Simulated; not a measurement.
# MgF2 (P4_2/mnm): Co_Mg, q = −1, part 2 of 2

How does the lattice of MgF2 (P4_2/mnm) respond to Co_Mg at charge −1, and which states lie at the filling edge? The model is a cell of 72 host atoms with 1 Mg taken out and 1 Co put in.

Plane-wave PAW DFT, PBEsol; relaxation and single points of a defect supercell at fixed charge in a uniform background.

So far: Set-up; Relaxation, PBEsol.

**3. Single point on the relaxed structure**

Level of this step: plane-wave PAW DFT, PBEsol; single point of a charged defect supercell on the structure relaxed with PBEsol; PAW set soft_1.

The relaxed structure is kept and the sampling changed to a 2×2×2 shifted mesh. This run also reports how far each state near the gap is spread.

The sampling is now a 2×2×2 shifted mesh.

File qm1.point/input.yaml:

```yaml
crystal:
  checkpoint: "../qm1.relax_smeared.run"
  host: checkpoint
total_charge: -1
basis:
  ecutwfc: 420
  xc_grid: 2
hamiltonian:
  xc: pbesol
  pseudopotentials: { kind: paw, paw: { folder: soft_1 }, xc_functional: pbe }
kpoints:
  mp_grid: { grid: [2, 2, 2], shift: [0.5, 0.5, 0.5] }
scf:
  occupations: { method: fermi_dirac, width: 0.01 }
  max_iter: 100
output:
  forces: true
  eigenvalues: true
  charged_corrections:
    epsilon: [2.03, 2.03, 2.06]
    static_epsilon: [5.73, 5.73, 4.84]
    defect_position: [0.5, 0.5, 0.666667]
  eigenstates: { localisation: true }
  populations: true
  band_densities: [{ bands: [v1, v1] }, { bands: [c1, c1] }]
  write_density: true
  write_potential: true
  volumetric_format: npy
checkpoint:
  read: "../qm1.relax_smeared.run"
  write: "../qm1.point.run"
  compress: false
  write_wavefunctions: false
  write_every: 100000
```

The run is started by

```
> dft run input.yaml --threads 4 --pin off --max-ram 15073MiB --backend cpu --events-out ev --progress --plain --runs-dir out
```

Numbers of over 12 decimals in the logs are rounded to 6 here.

Output:

```text
[...]
crystal.checkpoint: the structure is that of <dir>, a `relax` run, at its step 5: its result, under pbesol at a charge of -1 e; 72 atoms read, 0 with a starting moment; crystal.structure_sha256 for this input is
[...]
Crystal: 72 atoms, lattice volume = 791.292 Å³
Basis set: ecut = 420 eV, 15483 PW (Γ), exchange–correlation on 128×128×128 points (8 copies of the dense FFT grid, shifted against one another)
Bands: 364, of which v1, the nominal top of the filled ones, is band 292 counted from 1 (291 counted from 0)
Symmetry: 1 space group operations
[...]
k-points: 4 of 8 (time reversal used)
[...]
Stability of the state it starts from, as read at its close in the unpolarized treatment: not read negative (Ritz values of 1 − χ₀K, real part plus size of imaginary part, from 1.0 to 1.1, by its mixing steps under no symmetry)
[...]
iter 1 solved again at ethr=2.69e-6 eV; its pass at ethr=3.10e-3 eV (dr2=1.57e-2 eV) is discarded
[...]
SCF iter  13: F=-87596.474528 eV  HF=-87596.474528 eV  |F-HF|=7.99e-8  |Δ(HF+E_count)|=   2.23e-8  Δρ=5.60e-6  dr2=7.07e-8  ethr=1.71e-11  ⟨swp⟩=11.0  Hψ=10655  notcnv=0
SCF 1 converged in 13 iterations: F = -87596.474528 eV  dr2 = 7.07e-8
[...]
SCF converged after 13 iterations
Free energy (F): -87596.474528 eV
[...]
Internal energy: -87596.447849 eV  (E = F + TS)
E sigma→0 (E₀):  -87596.461188 eV
Entropy (-TS):   -0.026679 eV (-0.371 meV/atom)
Fermi energy:    9.358506 eV
[...]
--- Forces (eV/Å), atoms counted from 1 ---
  atom   1  Mg     0.00083231     0.00151817    -0.00097070
  atom   2  Mg     0.00018322    -0.00012614     0.00146840
  [... 12 atoms left out ...]
  atom  15  F     -0.00974806    -0.01040933     0.00120614
  [... 12 atoms left out ...]
  atom  28  F     -0.00191276     0.00007994    -0.00069420
  [... 5 atoms left out ...]
  atom  34  F      0.00109318     0.00239205    -0.00162314
  atom  35  F      0.00019823     0.00146521    -0.00091279
  [... 12 atoms left out ...]
  atom  48  F     -0.00008766    -0.00395675     0.00027606
  [... 5 atoms left out ...]
  atom  54  F      0.00280592    -0.00143872    -0.00083377
  [... 1 atom left out ...]
  atom  56  Mg     0.00064080     0.00214636     0.00085429
  [... 5 atoms left out ...]
  atom  62  Mg     0.00022013     0.00123106    -0.00460202
  [... 5 atoms left out ...]
  atom  68  Co     0.00011465     0.00066845     0.00511333
  [... 2 atoms left out ...]
  atom  71  F      0.00829356     0.00986539    -0.00247891
  [... 1 atom left out ...]
  max |Σ_I F_I| component: 1.51e-5 eV/Å
[...]
F Makov-Payne    = n/a  (the rows are of the electrons' constant alone; dft place-levels tells what screens the charge)
[...]
--- Band table (eV) ---
[...]
[... further k-points left out ...]
--- Löwdin populations: 72 sites ---
  site symbol       q [e]
     0     Mg      8.3477
     1     Mg      8.3474
  [... 12 atoms left out ...]
    14      F      7.7278
  [... 12 atoms left out ...]
    27      F      7.7503
  [... 5 atoms left out ...]
    33      F      7.7495
    34      F      7.7773
  [... 12 atoms left out ...]
    47      F      7.7494
  [... 5 atoms left out ...]
    53      F      7.7504
  [... 1 atom left out ...]
    55     Mg      8.3491
  [... 5 atoms left out ...]
    61     Mg      8.3491
  [... 5 atoms left out ...]
    67     Co     16.3157
  [... 2 atoms left out ...]
    70      F      7.7278
  [... 1 atom left out ...]
  spilling = 0.004378 (of n_electrons = 584.000000)
--- Band densities, each state counted as filled ---
  window                                       electrons  max residual (eV)  cut levels
  bands: [v1, v1]                               2.000000             3.2e-9           0
  bands: [c1, c1]                               2.000000             3.3e-9           0
```

Run time: 72 s. Hardware: 4 threads of Intel Xeon 6975P-C (Granite Rapids), shared host; peak memory 5 GiB.

The column dr2 measures how far the density is from self-consistency, as an energy; F and HF (Harris–Foulkes) agree once it is small.

Under PBEsol at a 2×2×2 shifted mesh the largest force component on this structure is 0.01 eV/Å.

From eigenstates.tsv, first k-point; energies on the run's zero. The participation number counts the atoms that a state is spread over, of 72; bands count from 0.

```csv
spin,band,energy (eV),occupation,participation,largest share on,share
both,287,2.318,2.00,11.9,F54,0.14
both,288,8.710,2.00,1.2,Co68,0.91
both,289,8.766,2.00,1.2,Co68,0.91
both,290,8.839,2.00,1.2,Co68,0.92
both,291,9.356,1.11,1.5,Co68,0.81
both,292,9.358,1.04,1.3,Co68,0.89
both,293,9.735,0.00,53.7,Co68,0.08
both,294,10.913,0.00,50.2,Co68,0.05
both,295,10.949,0.00,55.9,F51,0.03
both,296,11.043,0.00,64.1,F3,0.02
both,297,11.929,0.00,48.1,Co68,0.06
```

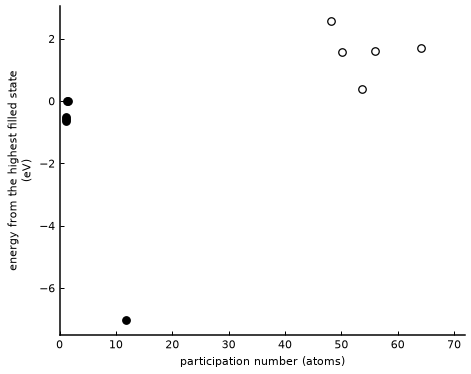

States next to the filling edge at the first k-point: energy against spread. Filled marks are occupied, open marks empty.

Löwdin populations of the atoms near the centre, and their excess over far atoms of the same element, which can also hold differences between inequivalent host sites (the log counts sites from 0):

```csv
atom,distance from the centre (Å),electrons,excess
Co68,0.01,16.316,-
F15,2.03,7.728,-0.050
F71,2.04,7.728,-0.050
F48,2.19,7.749,-0.029
F34,2.19,7.749,-0.029
F28,2.19,7.750,-0.028
F54,2.20,7.750,-0.028
Mg62,3.05,8.349,0.001
```

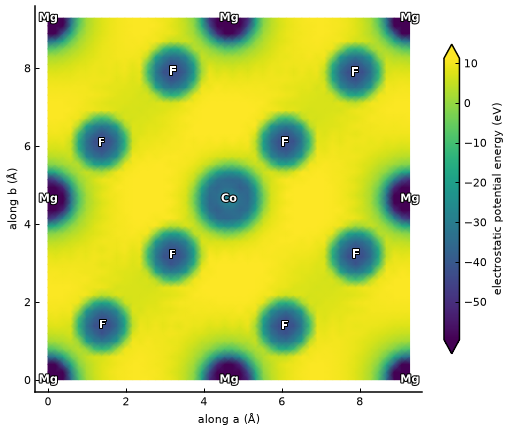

Electrostatic potential energy in the ab plane at fractional z = 0.667, through the centre, with atoms of Mg and F and Co within 0.45 Å of it. With pseudopotentials it is smooth inside the atoms' cores, unlike the true potential.

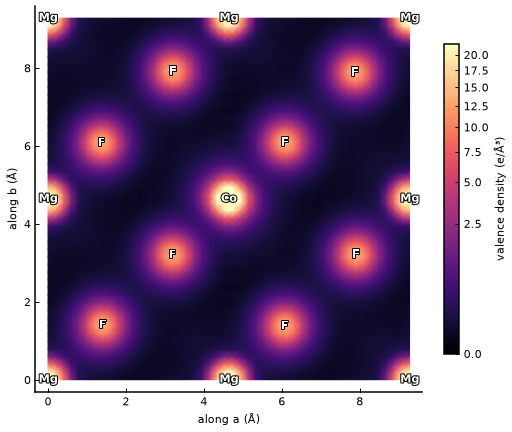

Valence density in the ab plane at fractional z = 0.667, through the centre, with atoms of Mg and F and Co within 0.45 Å of it. It is the smooth field of the valence electrons, not physical close to the nuclei. The colour scale is stretched toward low values.

**4. What came out**

```
charge                                                                 : −1
total moment                                                           : none, the run has no spin polarisation
energy over the lowest state of this charge, uncorrected               : 1.39 eV
energy gained in the first finished relaxation of this state as set up : 1.35 eV, from the randomly displaced start
largest displacement from the ideal sites                              : 0.20 Å
neighbours of Co68                                                     : F 2.04, F 2.04, F 2.19, F 2.19, F 2.19, F 2.20 Å
correction by place-levels, image charge and alignment (PBEsol)        : 0.33 eV
move of Co68 off its site                                              : 0.00 Å
states at the filling edge                                             : filled in part
```

What this shows: At charge −1 the cell relaxes by 1.35 eV from its start (a figure that depends in part on that start) in its first finished relaxation; after the last one (PBEsol) atoms stand up to 0.20 Å from the ideal sites. place-levels (PBEsol) holds charge −1 at 2 μB (lowest) and 0 μB (1.38 eV over the lowest), and puts (0/−1) at 6.18 eV above the valence top, with a gap of 6.89 eV. Another run of this charge, with another spin or start, lies 1.39 eV lower under PBEsol at a 2×2×2 shifted mesh, so this is not the ground state. The energy fell by 1.354 eV from the randomly displaced start; against the sites as typed, F28 ends farthest off, by 0.20 Å, once the mean shift is taken out. Under PBEsol at a 2×2×2 shifted mesh, some levels at the filling edge are filled in part, under a smearing of 0.01 eV. Fixed occupations did not converge here, and a width of 0.01 eV did. Limits: PBEsol makes the gap too small and tends to spread out bound carriers.

[Logs are printed without paths, hosts, clocks, repeated set-up lines and the standing remarks that a program may print on its own settings, such as how far it seeks lower states.]

[Hosts, paths, dates, database ids (printed as entryN), source tags and the programs' standing remarks are cut or masked in the printed files.]

[A defect's name tells the site on which it was built; relaxed atoms can leave that site.]

[For some hosts the program warned that the k-mesh of the response run may be too coarse for force constants and the static dielectric constant; such warnings are not shown here.]
